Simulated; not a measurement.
# B₂Cl (quartet): PBE, BLYP, r2SCAN, B97M-V, PBE0, B3LYP over vertical spin and charge gaps, def2-QZVPP

Aim: run B₂Cl (quartet) with these functionals over vertical spin and charge gaps, and hold them against the top wave-function level at the same points.

Method: def2-QZVPP, all electrons in the functionals; program: unnamed code, Gaussian basis.

The runs, in order: PBE, BLYP, r2SCAN, B97M-V, PBE0, B3LYP, at charge 0, quartet; charge 0, doublet; charge 0, sextet; charge 1, triplet; charge 1, quintet.

**1. The system**

The geometry is a PBE0/def2-TZVP stationary point (not a proven minimum).

3 atoms, charge 0, spin multiplicity 4.

Atoms are counted from 1 here; the program's logs count them from 0.

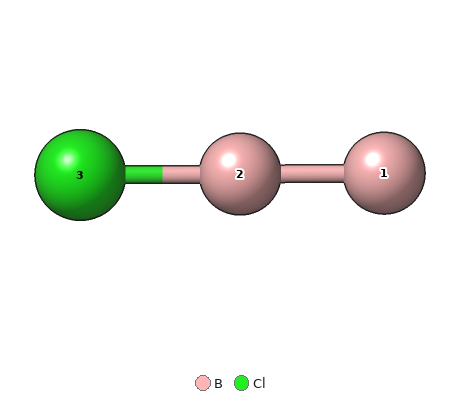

The geometry (boron pink, chlorine green); atoms are numbered from 1 in the order of the file.

No dispersion term is added; B97M-V holds VV10 nonlocal correlation. B3LYP takes the VWN-RPA correlation.

The geometry shown and the zero of energy belong to the point charge 0, quartet. The yardstick, UCCSD(T), and other wave-function levels (R restricted, U unrestricted, valence and pair active spaces) come from earlier runs.

**2. PBE, charge 0, quartet**

The input, in.yaml:

```yaml
crystal:
  periodic: [false, false, false]
  atoms:
    - {symbol: B, position_ang: [0.000000, 0.000000, -1.572000]}
    - {symbol: B, position_ang: [0.000000, 0.000000, -0.055600]}
    - {symbol: Cl, position_ang: [0.000000, 0.000000, 1.627600]}
basis:
  gaussian: {orbitals: "def2-QZVPP.json"}
magnetization: {spin_polarized: true, initial_magnetization: 3}
hamiltonian: {xc: {name: PBE}}
output: {orbitals: {seedname: orbitals}}
```

Launch:

```sh
$ dft run in.yaml --threads 1 --pin off --events-out ev --progress --plain --max-ram 2393MiB
```

The program printed (excerpt; [...] marks lines left out):

```text
Functional definition: PBE
  name "PBE"
  cite "Perdew, Burke & Ernzerhof, Phys. Rev. Lett. 77, 3865 (1996) doi:10.1103/PhysRevLett.77.3865"
  parent pbe
[...]
716 factors; their error is unknown
[...]
mean field -13864.92532323 eV, -509.5266076448 hartree, gradient 2.8e-5 eV, S^2 3.752302; 0 other end points of the search recorded, 0 dependent functions left out
reference -13864.92536625 eV, -509.5266092258 hartree; 15, 12 occupied and 169, 172 virtual orbitals, 716 factors
Total energy: -13864.92536625 eV, -509.5266092258 hartree
```

Wall time 3.9 s (1 thread of Arm Neoverse V2, shared host).

From the report: ⟨S²⟩ of the determinant 3.752 (pure quartet: 3.75).

**3. PBE, charge 0, doublet**

in.yaml: that of step 2 with these lines changed.

```diff
@@ -8,3 +8,3 @@
   gaussian: {orbitals: "def2-QZVPP.json"}
-magnetization: {spin_polarized: true, initial_magnetization: 3}
+magnetization: {spin_polarized: true, initial_magnetization: 1}
 hamiltonian: {xc: {name: PBE}}
```

Launched as before.

The program printed (excerpt; [...] marks lines left out):

```text
Functional definition: PBE
  name "PBE"
  cite "Perdew, Burke & Ernzerhof, Phys. Rev. Lett. 77, 3865 (1996) doi:10.1103/PhysRevLett.77.3865"
  parent pbe
[...]
716 factors; their error is unknown
[...]
mean field -13864.36054785 eV, -509.5058525324 hartree, gradient 3.1e-6 eV, S^2 1.755184; 18 other end points of the search recorded, 0 dependent functions left out
reference -13864.36058780 eV, -509.5058540006 hartree; 14, 13 occupied and 170, 171 virtual orbitals, 716 factors
Total energy: -13864.36058780 eV, -509.5058540006 hartree
```

Run time: 45 s. Hardware: 1 thread of Arm Neoverse V2, shared host; peak memory 0.41 GiB.

From the report: ⟨S²⟩ of the determinant 1.755 (pure doublet: 0.75). The determinant is far from a pure spin state, so its energy mixes those of several spin states (harmless only where they are near-degenerate, as at dissociation).

From charge 0, quartet: +13.0 kcal/mol.

**4. PBE, charge 0, sextet**

in.yaml: that of step 3 with these lines changed.

```diff
@@ -8,3 +8,3 @@
   gaussian: {orbitals: "def2-QZVPP.json"}
-magnetization: {spin_polarized: true, initial_magnetization: 1}
+magnetization: {spin_polarized: true, initial_magnetization: 5}
 hamiltonian: {xc: {name: PBE}}
```

The command is unchanged.

The program printed (excerpt; [...] marks lines left out):

```text
Functional definition: PBE
  name "PBE"
  cite "Perdew, Burke & Ernzerhof, Phys. Rev. Lett. 77, 3865 (1996) doi:10.1103/PhysRevLett.77.3865"
  parent pbe
[...]
716 factors; their error is unknown
[...]
mean field -13856.07706979 eV, -509.2014403285 hartree, gradient 3.8e-6 eV, S^2 8.755036; 6 other end points of the search recorded, 0 dependent functions left out
reference -13856.07711348 eV, -509.2014419341 hartree; 16, 11 occupied and 168, 173 virtual orbitals, 716 factors
Total energy: -13856.07711348 eV, -509.2014419341 hartree
```

Wall time 44 s (1 thread of Arm Neoverse V2, shared host); peak memory 0.41 GiB.

From the report: ⟨S²⟩ of the determinant 8.755 (pure sextet: 8.75).

From charge 0, quartet: +204.0 kcal/mol.

**5. PBE, charge 1, triplet**

in.yaml: that of step 4 with these lines changed.

```diff
@@ -8,3 +8,4 @@
   gaussian: {orbitals: "def2-QZVPP.json"}
-magnetization: {spin_polarized: true, initial_magnetization: 5}
+total_charge: 1
+magnetization: {spin_polarized: true, initial_magnetization: 2}
 hamiltonian: {xc: {name: PBE}}
```

Same command.

The program printed (excerpt; [...] marks lines left out):

```text
Functional definition: PBE
  name "PBE"
  cite "Perdew, Burke & Ernzerhof, Phys. Rev. Lett. 77, 3865 (1996) doi:10.1103/PhysRevLett.77.3865"
  parent pbe
[...]
716 factors; their error is unknown
[...]
mean field -13855.86523328 eV, -509.1936554801 hartree, gradient 4.6e-5 eV, S^2 2.003781; 4 other end points of the search recorded, 0 dependent functions left out
reference -13855.86527623 eV, -509.1936570585 hartree; 14, 12 occupied and 170, 172 virtual orbitals, 716 factors
Total energy: -13855.86527623 eV, -509.1936570585 hartree
```

Wall time 13 s (1 thread of Arm Neoverse V2, shared host); peak memory 0.31 GiB.

From the report: ⟨S²⟩ of the determinant 2.004 (pure triplet: 2.00).

From charge 0, quartet: +208.9 kcal/mol.

**6. PBE, charge 1, quintet**

in.yaml: that of step 5 with these lines changed.

```diff
@@ -9,3 +9,3 @@
 total_charge: 1
-magnetization: {spin_polarized: true, initial_magnetization: 2}
+magnetization: {spin_polarized: true, initial_magnetization: 4}
 hamiltonian: {xc: {name: PBE}}
```

The command is unchanged.

The program printed (excerpt; [...] marks lines left out):

```text
Functional definition: PBE
  name "PBE"
  cite "Perdew, Burke & Ernzerhof, Phys. Rev. Lett. 77, 3865 (1996) doi:10.1103/PhysRevLett.77.3865"
  parent pbe
[...]
716 factors; their error is unknown
[...]
mean field -13851.73876403 eV, -509.0420105323 hartree, gradient 5.6e-6 eV, S^2 6.006486; 6 other end points of the search recorded, 0 dependent functions left out
reference -13851.73881021 eV, -509.0420122295 hartree; 15, 11 occupied and 169, 173 virtual orbitals, 716 factors
Total energy: -13851.73881021 eV, -509.0420122295 hartree
```

It took 14 s on 1 thread of Arm Neoverse V2, shared host; peak memory 0.31 GiB.

From the report: ⟨S²⟩ of the determinant 6.006 (pure quintet: 6.00).

From charge 0, quartet: +304.1 kcal/mol.

**7. BLYP, charge 0, quartet**

in.yaml: that of step 6 with these lines changed.

```diff
@@ -8,5 +8,3 @@
   gaussian: {orbitals: "def2-QZVPP.json"}
-total_charge: 1
-magnetization: {spin_polarized: true, initial_magnetization: 4}
-hamiltonian: {xc: {name: PBE}}
-output: {orbitals: {seedname: orbitals}}
+magnetization: {spin_polarized: true, initial_magnetization: 3}
+hamiltonian: {xc: {name: BLYP}}
```

Launched as before.

The program printed (excerpt; [...] marks lines left out):

```text
Functional definition: BLYP
  name "BLYP"
  cite "Becke, Phys. Rev. A 38, 3098 (1988) doi:10.1103/PhysRevA.38.3098"
  cite "Lee, Yang & Parr, Phys. Rev. B 37, 785 (1988) doi:10.1103/PhysRevB.37.785"
[...]
716 factors; their error is unknown
[...]
mean field -13871.57178325 eV, -509.7708605452 hartree, gradient 2.8e-5 eV, S^2 3.751915; 0 other end points of the search recorded, 0 dependent functions left out
reference -13871.57206416 eV, -509.7708708686 hartree; 15, 12 occupied and 169, 172 virtual orbitals, 716 factors
Total energy: -13871.57206416 eV, -509.7708708686 hartree
```

It took 4.4 s on 1 thread of Arm Neoverse V2, shared host.

From the report: ⟨S²⟩ of the determinant 3.752 (pure quartet: 3.75).

**8. BLYP, charge 0, doublet**

in.yaml: that of step 7 with these lines changed.

```diff
@@ -8,3 +8,3 @@
   gaussian: {orbitals: "def2-QZVPP.json"}
-magnetization: {spin_polarized: true, initial_magnetization: 3}
+magnetization: {spin_polarized: true, initial_magnetization: 1}
 hamiltonian: {xc: {name: BLYP}}
```

Launched as before.

The program printed (excerpt; [...] marks lines left out):

```text
Functional definition: BLYP
  name "BLYP"
  cite "Becke, Phys. Rev. A 38, 3098 (1988) doi:10.1103/PhysRevA.38.3098"
  cite "Lee, Yang & Parr, Phys. Rev. B 37, 785 (1988) doi:10.1103/PhysRevB.37.785"
[...]
716 factors; their error is unknown
[...]
mean field -13871.15172527 eV, -509.7554236993 hartree, gradient 3.9e-6 eV, S^2 1.750049; 24 other end points of the search recorded, 0 dependent functions left out
reference -13871.15200057 eV, -509.7554338164 hartree; 14, 13 occupied and 170, 171 virtual orbitals, 716 factors
Total energy: -13871.15200057 eV, -509.7554338164 hartree
```

It took 77 s on 1 thread of Arm Neoverse V2, shared host; peak memory 0.41 GiB.

From the report: ⟨S²⟩ of the determinant 1.750 (pure doublet: 0.75). The determinant is far from a pure spin state, so its energy mixes those of several spin states (harmless only where they are near-degenerate, as at dissociation).

From charge 0, quartet: +9.7 kcal/mol.

**9. BLYP, charge 0, sextet**

in.yaml: that of step 8 with these lines changed.

```diff
@@ -8,3 +8,3 @@
   gaussian: {orbitals: "def2-QZVPP.json"}
-magnetization: {spin_polarized: true, initial_magnetization: 1}
+magnetization: {spin_polarized: true, initial_magnetization: 5}
 hamiltonian: {xc: {name: BLYP}}
```

The command is unchanged.

The program printed (excerpt; [...] marks lines left out):

```text
Functional definition: BLYP
  name "BLYP"
  cite "Becke, Phys. Rev. A 38, 3098 (1988) doi:10.1103/PhysRevA.38.3098"
  cite "Lee, Yang & Parr, Phys. Rev. B 37, 785 (1988) doi:10.1103/PhysRevB.37.785"
[...]
716 factors; their error is unknown
[...]
mean field -13862.57291890 eV, -509.4401583802 hartree, gradient 1.2e-6 eV, S^2 8.754329; 10 other end points of the search recorded, 0 dependent functions left out
reference -13862.57319064 eV, -509.4401683663 hartree; 16, 11 occupied and 168, 173 virtual orbitals, 716 factors
Total energy: -13862.57319064 eV, -509.4401683663 hartree
```

Run time: 56 s. Hardware: 1 thread of Arm Neoverse V2, shared host; peak memory 0.41 GiB.

From the report: ⟨S²⟩ of the determinant 8.754 (pure sextet: 8.75).

From charge 0, quartet: +207.5 kcal/mol.

**10. BLYP, charge 1, triplet**

in.yaml: that of step 9 with these lines changed.

```diff
@@ -8,3 +8,4 @@
   gaussian: {orbitals: "def2-QZVPP.json"}
-magnetization: {spin_polarized: true, initial_magnetization: 5}
+total_charge: 1
+magnetization: {spin_polarized: true, initial_magnetization: 2}
 hamiltonian: {xc: {name: BLYP}}
```

Launched as before.

The program printed (excerpt; [...] marks lines left out):

```text
Functional definition: BLYP
  name "BLYP"
  cite "Becke, Phys. Rev. A 38, 3098 (1988) doi:10.1103/PhysRevA.38.3098"
  cite "Lee, Yang & Parr, Phys. Rev. B 37, 785 (1988) doi:10.1103/PhysRevB.37.785"
[...]
716 factors; their error is unknown
[...]
mean field -13862.83017896 eV, -509.4496125131 hartree, gradient 3.0e-5 eV, S^2 2.002410; 4 other end points of the search recorded, 0 dependent functions left out
reference -13862.83047500 eV, -509.4496233924 hartree; 14, 12 occupied and 170, 172 virtual orbitals, 716 factors
Total energy: -13862.83047500 eV, -509.4496233924 hartree
```

Wall time 14 s (1 thread of Arm Neoverse V2, shared host); peak memory 0.31 GiB.

From the report: ⟨S²⟩ of the determinant 2.002 (pure triplet: 2.00).

From charge 0, quartet: +201.6 kcal/mol.

**11. BLYP, charge 1, quintet**

in.yaml: that of step 10 with these lines changed.

```diff
@@ -9,3 +9,3 @@
 total_charge: 1
-magnetization: {spin_polarized: true, initial_magnetization: 2}
+magnetization: {spin_polarized: true, initial_magnetization: 4}
 hamiltonian: {xc: {name: BLYP}}
```

The command is unchanged.

The program printed (excerpt; [...] marks lines left out):

```text
Functional definition: BLYP
  name "BLYP"
  cite "Becke, Phys. Rev. A 38, 3098 (1988) doi:10.1103/PhysRevA.38.3098"
  cite "Lee, Yang & Parr, Phys. Rev. B 37, 785 (1988) doi:10.1103/PhysRevB.37.785"
[...]
716 factors; their error is unknown
[...]
mean field -13858.53437540 eV, -509.2917446441 hartree, gradient 8.7e-6 eV, S^2 6.004938; 6 other end points of the search recorded, 0 dependent functions left out
reference -13858.53466918 eV, -509.2917554400 hartree; 15, 11 occupied and 169, 173 virtual orbitals, 716 factors
Total energy: -13858.53466918 eV, -509.2917554400 hartree
```

It took 17 s on 1 thread of Arm Neoverse V2, shared host; peak memory 0.35 GiB.

From the report: ⟨S²⟩ of the determinant 6.005 (pure quintet: 6.00).

From charge 0, quartet: +300.6 kcal/mol.

**12. r2SCAN, charge 0, quartet**

in.yaml: that of step 11 with these lines changed.

```diff
@@ -8,4 +8,3 @@
   gaussian: {orbitals: "def2-QZVPP.json"}
-total_charge: 1
-magnetization: {spin_polarized: true, initial_magnetization: 4}
-hamiltonian: {xc: {name: BLYP}}
+magnetization: {spin_polarized: true, initial_magnetization: 3}
+hamiltonian: {xc: {name: r2SCAN}}
```

The command is unchanged.

The program printed (excerpt; [...] marks lines left out):

```text
Functional definition: r2SCAN
  name "r2SCAN"
  cite "Furness, Kaplan, Ning, Perdew & Sun, J. Phys. Chem. Lett. 11, 8208 (2020) doi:10.1021/acs.jpclett.0c02405"
  cite "Furness, Kaplan, Ning, Perdew & Sun, J. Phys. Chem. Lett. 11, 9248 (2020) doi:10.1021/acs.jpclett.0c03077"
  parent r2scan
[...]
716 factors; their error is unknown
[...]
mean field -13870.68441113 eV, -509.7382502214 hartree, gradient 6.8e-5 eV, S^2 3.754128; 0 other end points of the search recorded, 0 dependent functions left out
reference -13870.68442849 eV, -509.7382508595 hartree; 15, 12 occupied and 169, 172 virtual orbitals, 716 factors
Total energy: -13870.68442849 eV, -509.7382508595 hartree
```

Run time: 8 s. Hardware: 1 thread of Arm Neoverse V2, shared host.

From the report: ⟨S²⟩ of the determinant 3.754 (pure quartet: 3.75).

**13. r2SCAN, charge 0, doublet**

in.yaml: that of step 12 with these lines changed.

```diff
@@ -8,3 +8,3 @@
   gaussian: {orbitals: "def2-QZVPP.json"}
-magnetization: {spin_polarized: true, initial_magnetization: 3}
+magnetization: {spin_polarized: true, initial_magnetization: 1}
 hamiltonian: {xc: {name: r2SCAN}}
```

Launched as before.

The program printed (excerpt; [...] marks lines left out):

```text
Functional definition: r2SCAN
  name "r2SCAN"
  cite "Furness, Kaplan, Ning, Perdew & Sun, J. Phys. Chem. Lett. 11, 8208 (2020) doi:10.1021/acs.jpclett.0c02405"
  cite "Furness, Kaplan, Ning, Perdew & Sun, J. Phys. Chem. Lett. 11, 9248 (2020) doi:10.1021/acs.jpclett.0c03077"
  parent r2scan
[...]
716 factors; their error is unknown
[...]
mean field -13870.14963822 eV, -509.7185976794 hartree, gradient 4.7e-6 eV, S^2 1.761372; 17 other end points of the search recorded, 0 dependent functions left out
reference -13870.14965552 eV, -509.7185983153 hartree; 14, 13 occupied and 170, 171 virtual orbitals, 716 factors
Total energy: -13870.14965552 eV, -509.7185983153 hartree
```

It took 1.8 min on 1 thread of Arm Neoverse V2, shared host; peak memory 0.48 GiB.

From the report: ⟨S²⟩ of the determinant 1.761 (pure doublet: 0.75). The determinant is far from a pure spin state, so its energy mixes those of several spin states (harmless only where they are near-degenerate, as at dissociation).

From charge 0, quartet: +12.3 kcal/mol.

**14. r2SCAN, charge 0, sextet**

in.yaml: that of step 13 with these lines changed.

```diff
@@ -8,3 +8,3 @@
   gaussian: {orbitals: "def2-QZVPP.json"}
-magnetization: {spin_polarized: true, initial_magnetization: 1}
+magnetization: {spin_polarized: true, initial_magnetization: 5}
 hamiltonian: {xc: {name: r2SCAN}}
```

The command is unchanged.

The program printed (excerpt; [...] marks lines left out):

```text
Functional definition: r2SCAN
  name "r2SCAN"
  cite "Furness, Kaplan, Ning, Perdew & Sun, J. Phys. Chem. Lett. 11, 8208 (2020) doi:10.1021/acs.jpclett.0c02405"
  cite "Furness, Kaplan, Ning, Perdew & Sun, J. Phys. Chem. Lett. 11, 9248 (2020) doi:10.1021/acs.jpclett.0c03077"
  parent r2scan
[...]
716 factors; their error is unknown
[...]
mean field -13861.78354706 eV, -509.4111495001 hartree, gradient 5.1e-6 eV, S^2 8.763675; 13 other end points of the search recorded, 0 dependent functions left out
reference -13861.78356588 eV, -509.4111501917 hartree; 16, 11 occupied and 168, 173 virtual orbitals, 716 factors
Total energy: -13861.78356588 eV, -509.4111501917 hartree
```

Wall time 2.4 min (1 thread of Arm Neoverse V2, shared host); peak memory 0.47 GiB.

From the report: ⟨S²⟩ of the determinant 8.764 (pure sextet: 8.75).

From charge 0, quartet: +205.3 kcal/mol.

**15. r2SCAN, charge 1, triplet**

in.yaml: that of step 14 with these lines changed.

```diff
@@ -8,3 +8,4 @@
   gaussian: {orbitals: "def2-QZVPP.json"}
-magnetization: {spin_polarized: true, initial_magnetization: 5}
+total_charge: 1
+magnetization: {spin_polarized: true, initial_magnetization: 2}
 hamiltonian: {xc: {name: r2SCAN}}
```

Same command.

The program printed (excerpt; [...] marks lines left out):

```text
Functional definition: r2SCAN
  name "r2SCAN"
  cite "Furness, Kaplan, Ning, Perdew & Sun, J. Phys. Chem. Lett. 11, 8208 (2020) doi:10.1021/acs.jpclett.0c02405"
  cite "Furness, Kaplan, Ning, Perdew & Sun, J. Phys. Chem. Lett. 11, 9248 (2020) doi:10.1021/acs.jpclett.0c03077"
  parent r2scan
[...]
716 factors; their error is unknown
[...]
mean field -13861.55299588 eV, -509.4026769007 hartree, gradient 2.6e-5 eV, S^2 2.004535; 4 other end points of the search recorded, 0 dependent functions left out
reference -13861.55301040 eV, -509.4026774341 hartree; 14, 12 occupied and 170, 172 virtual orbitals, 716 factors
Total energy: -13861.55301040 eV, -509.4026774341 hartree
```

It took 22 s on 1 thread of Arm Neoverse V2, shared host; peak memory 0.35 GiB.

From the report: ⟨S²⟩ of the determinant 2.005 (pure triplet: 2.00).

From charge 0, quartet: +210.6 kcal/mol.

**16. r2SCAN, charge 1, quintet**

in.yaml: that of step 15 with these lines changed.

```diff
@@ -9,3 +9,3 @@
 total_charge: 1
-magnetization: {spin_polarized: true, initial_magnetization: 2}
+magnetization: {spin_polarized: true, initial_magnetization: 4}
 hamiltonian: {xc: {name: r2SCAN}}
```

Launched as before.

The program printed (excerpt; [...] marks lines left out):

```text
Functional definition: r2SCAN
  name "r2SCAN"
  cite "Furness, Kaplan, Ning, Perdew & Sun, J. Phys. Chem. Lett. 11, 8208 (2020) doi:10.1021/acs.jpclett.0c02405"
  cite "Furness, Kaplan, Ning, Perdew & Sun, J. Phys. Chem. Lett. 11, 9248 (2020) doi:10.1021/acs.jpclett.0c03077"
  parent r2scan
[...]
716 factors; their error is unknown
[...]
mean field -13857.49860099 eV, -509.2536806363 hartree, gradient 3.6e-5 eV, S^2 6.013474; 5 other end points of the search recorded, 0 dependent functions left out
reference -13857.49861724 eV, -509.2536812335 hartree; 15, 11 occupied and 169, 173 virtual orbitals, 716 factors
Total energy: -13857.49861724 eV, -509.2536812335 hartree
```

It took 28 s on 1 thread of Arm Neoverse V2, shared host; peak memory 0.36 GiB.

From the report: ⟨S²⟩ of the determinant 6.013 (pure quintet: 6.00).

From charge 0, quartet: +304.1 kcal/mol.

**17. B97M-V, charge 0, quartet**

in.yaml: that of step 16 with these lines changed.

```diff
@@ -8,4 +8,3 @@
   gaussian: {orbitals: "def2-QZVPP.json"}
-total_charge: 1
-magnetization: {spin_polarized: true, initial_magnetization: 4}
-hamiltonian: {xc: {name: r2SCAN}}
+magnetization: {spin_polarized: true, initial_magnetization: 3}
+hamiltonian: {xc: {name: B97M-V}}
```

Launched as before.

The program printed (excerpt; [...] marks lines left out):

```text
Functional definition: B97M-V
  name "B97M-V"
  cite "Mardirossian & Head-Gordon, J. Chem. Phys. 142, 074111 (2015) doi:10.1063/1.4907719"
  cite "Becke, J. Chem. Phys. 107, 8554 (1997) doi:10.1063/1.475007"
  cite "Vydrov & Van Voorhis, J. Chem. Phys. 133, 244103 (2010) doi:10.1063/1.3521275"
  # Of w^i u^j: cxij and so on, Table III.
[...]
  gx(w, u) = cx00 + cx01*u + cx02*u^2 + (cx10 + cx11*u)*w
[...]
  gos(w, u) = cos00 + cos01*u + cos03*u^3 + cos10*w + cos32*w^3*u^2
[...]
      + integral(e_c_pw_mod_opposite_spin*gos(b97_w_opposite, b97_u_opposite)) + vv10(b, c)
716 factors; their error is unknown
[...]
mean field -13869.65368215 eV, -509.7003716301 hartree, gradient 4.9e-5 eV, S^2 3.754585; 0 other end points of the search recorded, 0 dependent functions left out
reference -13869.65374169 eV, -509.7003738182 hartree; 15, 12 occupied and 169, 172 virtual orbitals, 716 factors
Total energy: -13869.65374169 eV, -509.7003738182 hartree
```

Wall time 13 s (1 thread of Arm Neoverse V2, shared host); peak memory 0.28 GiB.

From the report: ⟨S²⟩ of the determinant 3.755 (pure quartet: 3.75).

**18. B97M-V, charge 0, doublet**

in.yaml: that of step 17 with these lines changed.

```diff
@@ -8,3 +8,3 @@
   gaussian: {orbitals: "def2-QZVPP.json"}
-magnetization: {spin_polarized: true, initial_magnetization: 3}
+magnetization: {spin_polarized: true, initial_magnetization: 1}
 hamiltonian: {xc: {name: B97M-V}}
```

The command is unchanged.

The program printed (excerpt; [...] marks lines left out):

```text
Functional definition: B97M-V
  name "B97M-V"
  cite "Mardirossian & Head-Gordon, J. Chem. Phys. 142, 074111 (2015) doi:10.1063/1.4907719"
  cite "Becke, J. Chem. Phys. 107, 8554 (1997) doi:10.1063/1.475007"
  cite "Vydrov & Van Voorhis, J. Chem. Phys. 133, 244103 (2010) doi:10.1063/1.3521275"
  # Of w^i u^j: cxij and so on, Table III.
[...]
  gx(w, u) = cx00 + cx01*u + cx02*u^2 + (cx10 + cx11*u)*w
[...]
  gos(w, u) = cos00 + cos01*u + cos03*u^3 + cos10*w + cos32*w^3*u^2
[...]
      + integral(e_c_pw_mod_opposite_spin*gos(b97_w_opposite, b97_u_opposite)) + vv10(b, c)
716 factors; their error is unknown
[...]
mean field -13868.89636624 eV, -509.6725407837 hartree, gradient 8.1e-6 eV, S^2 1.709212; 24 other end points of the search recorded, 0 dependent functions left out
reference -13868.89642240 eV, -509.6725428477 hartree; 14, 13 occupied and 170, 171 virtual orbitals, 716 factors
Total energy: -13868.89642240 eV, -509.6725428477 hartree
```

Wall time 3.5 min (1 thread of Arm Neoverse V2, shared host); peak memory 0.54 GiB.

From the report: ⟨S²⟩ of the determinant 1.709 (pure doublet: 0.75). The determinant is far from a pure spin state, so its energy mixes those of several spin states (harmless only where they are near-degenerate, as at dissociation).

From charge 0, quartet: +17.5 kcal/mol.

(Continued in part 2 of 2.)
